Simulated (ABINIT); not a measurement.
# AlN: band gap against temperature

AlN, cubic, space group Fm3̄m (No. 225), a = 4.069 Å. The shift comes from the electron–phonon self-energy, computed by ABINIT with LDA and summed on 24 × 24 × 24 phonon wavevectors, taken at the Kohn–Sham energies.

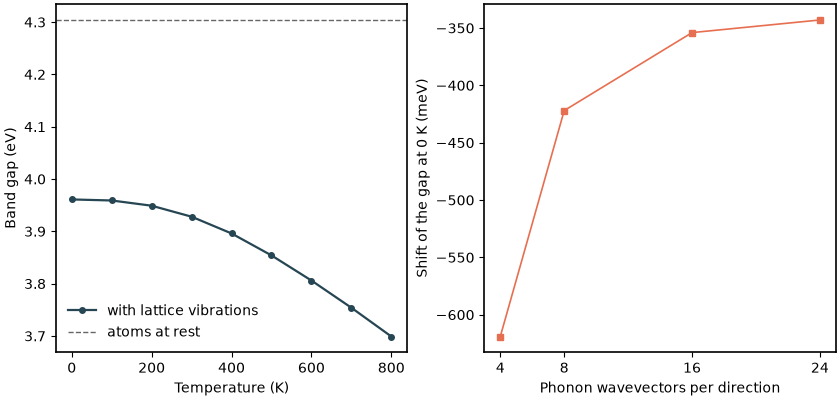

Even at 0 K the zero-point motion lowers the gap by 343 meV. At 300 K the shift is −376 meV. On the right the shift at 0 K settles as the mesh of phonon wavevectors grows, from −619 meV on the coarsest to −343 meV on the finest. Above about 500 K the curve is nearly straight, with a slope of −0.52 meV/K. At the band edges the quasiparticle weight is as low as 0.64, so this simple sum is rough here. Thermal expansion is left out, and the gap of the resting crystal, 4.30 eV, is that of LDA, which is too small as a rule. AlN normally takes another structure (P6₃mc).

Wall times in the study that this comes from, which may hold more runs than are used here (ABINIT, LDA, AlN, 2 atoms, cutoff 42 Ha, q-mesh 4×4×4), all on 4 MPI ranks of Intel Xeon at 2.70GHz, shared host:

| run | k-mesh | dense mesh | wall time |
| --- | --- | --- | --- |
| phonons and first-order potentials by linear response | 8×8×8 | – | 13 min |
| electron-phonon self-energy | 24×24×24 | 24×24×24 | 2.4 min |

Each time is that of one step. Some steps read the files of earlier runs, which need not all be listed here.
